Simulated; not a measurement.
# CHB (triplet): trial inputs and their diagnosis at scale of all distances = 2.373

2 inputs are run for CHB (triplet) as typed; the log has to tell whether the result can be used and what must change.

Program: an electronic-structure code, Gaussian basis. Level of theory: the settings change from run to run. These are calculated values, not measurements.

14 further runs of the same task are left out: 13 that didn't finish, 1 set aside as unsound or not needed.

## (1) What is computed

The geometry derives from a PBE0/def2-TZVP stationary point (not a proven minimum). All distances are scaled together.

3 atoms, charge 0, spin multiplicity 3.

Atoms are counted from 1 here; the program's logs count them from 0.

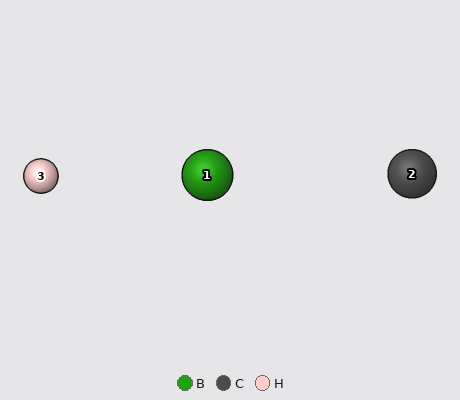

The geometry (boron green, carbon dark grey, hydrogen pink); atoms are numbered from 1 in the order of the file.

## (2) Try 1

Contents of in.yaml:

```yaml
crystal:
  periodic: [false, false, false]
  atoms:
    - {symbol: B, position_ang: [0.000000, 0.000000, 0.213734]}
    - {symbol: C, position_ang: [0.000000, 0.000000, -3.224551]}
    - {symbol: H, position_ang: [0.000000, 0.000000, 3.010817]}
basis:
  gaussian: {orbitals: cc-pVDZ}
magnetization: {spin_polarized: false, initial_magnetization: 2}
correlation: {active_space: {ras: {orbitals: [3, 2, 26], electrons: 28, max_holes: 2, max_particles: 2}, fixed_orbitals: true}}
accuracy: high
```

Started as:

```bash
dft run in.yaml --threads 1 --pin off --events-out ev --progress --plain --max-ram 2393MiB
```

The program printed:

```text
Functional definition: HF
  name "HF"
  cite "Fock, Z. Phys. 61, 126 (1930) doi:10.1007/BF01340294"
  parent pbe
  exchange = exact_x
  correlation = 0
603 factors; integrals over basis functions are off by at most 2.7e-9 eV
mean field evaluation 1: about -1701.7386 eV, gradient 1.4e1 eV
mean field evaluation 2: about -1701.7390 eV, gradient 1.4e1 eV
mean field evaluation 4: about -1703.9535 eV, gradient 7.3e0 eV
mean field evaluation 8: about -1704.6191 eV, gradient 4.2e-1 eV
mean field evaluation 16: about -1704.6210 eV, gradient 1.5e-8 eV
mean field evaluation 32: about -1704.6628 eV, gradient 1.1e-4 eV
mean field evaluation 64: about -1704.0768 eV, gradient 6.7e-5 eV
mean field evaluation 96: about -1704.0768 eV, gradient 1.8e-2 eV
mean field evaluation 128: about -1704.0102 eV, gradient 7.3e-2 eV
mean field evaluation 160: about -1704.0760 eV, gradient 1.1e-1 eV
mean field evaluation 192: about -1702.8160 eV, gradient 5.9e0 eV
mean field evaluation 224: about -1702.6851 eV, gradient 7.0e0 eV
mean field -1704.66275377 eV, -62.6452007391 hartree, gradient 8.6e-9 eV, S^2 2.000000; 19 other end points of the search recorded, 0 dependent functions left out
reference -1704.66275377 eV, -62.6452007391 hartree; 7, 5 occupied and 26, 28 virtual orbitals, 603 factors
Error: 28 electrons in 31 orbitals form no window around the highest filled level of the reference
```

Wall time 0.72 s (1 thread of Intel Xeon Platinum 8488C, shared host).

What is wrong: The run stopped with an error. The electron count of the restricted space is wrong. To mend it, count the correlated electrons again.

## (3) Try 2

Contents of in.yaml:

```yaml
crystal:
  periodic: [false, false, false]
  atoms:
    - {symbol: B, position_ang: [0.050000, 0.050000, -3.174551]}
    - {symbol: C, position_ang: [0.000000, 0.000000, -3.224551]}
    - {symbol: H, position_ang: [0.000000, 0.000000, 3.010817]}
basis:
  gaussian: {orbitals: 6-31G}
magnetization: {spin_polarized: false, initial_magnetization: 2}
correlation: {method: sc_nevpt2, electrons: all, active_space: {window: {electrons: 4, orbitals: 9}, states: [{multiplicity: 3, weights: [1, 0.5, 0.5]}], root: 1}}
scf: {lower_state_search: off}
```

Launched as before.

The program printed, shortened:

```text
Functional definition: HF
  name "HF"
  cite "Fock, Z. Phys. 61, 126 (1930) doi:10.1007/BF01340294"
  parent pbe
[...]
384 factors; integrals over basis functions are off by at most 2.2e-8 eV
[...]
a density is far from that of the atoms, so the factors are made again for it
408 factors; integrals over basis functions are off by at most 2.0e-8 eV
[...]
mean field 1672.06385677 eV, 61.4472133708 hartree, gradient 1.7e-6 eV, S^2 2.000000; 1 other end points of the search recorded, 0 dependent functions left out
reference 1672.06385677 eV, 61.4472133708 hartree; 7, 5 occupied and 13, 15 virtual orbitals, 408 factors
state 1671.98319253 eV, 61.4442490145 hartree
state 1676.45130585 eV, 61.6084491503 hartree
state 1676.45522651 eV, 61.6085932319 hartree
state 1671.98319253 eV, 61.4442490145 hartree; corrected 1670.87111048 eV, 61.4033807529 hartree
state 1676.45130585 eV, 61.6084491503 hartree; corrected 1675.36661748 eV, 61.5685875882 hartree
state 1676.45522651 eV, 61.6085932319 hartree; corrected 1675.36504932 eV, 61.5685299591 hartree
WARN: 1 active orbitals are nearly empty or full. The corrections depend on them more than the energy does, and are more stable in an active space without them
Total energy: 1675.36661748 eV, 61.5685875882 hartree
Checks for a lower state left out: stability, starts, cluster_reference, orbital_swaps, neighbouring_geometries, increment
```

Wall time 8.5 s (1 thread of Intel Xeon Platinum 8488C, shared host).

Diagnosis: The run converged, which proves nothing about the input. One atom lies on top of another. The shortest distance is 0.09 Å, against 2.80 Å in the geometry of step 1. Its energy belongs to another geometry. To mend it, restore its position.

## (4) Summary

```csv
try,level,ended,cause,time
1,CISD/cc-pVDZ,stopped by an error,the electron count of the restricted space is wrong,0.72 s
2,"NEVPT2(4,9)/6-31G",converged,one atom lies on top of another,8.5 s
```

1 stopped by an error, 1 converged. The input that converges on a wrong geometry or spin is the dangerous one: no error points at it, so geometry and ⟨S²⟩ have to be checked.
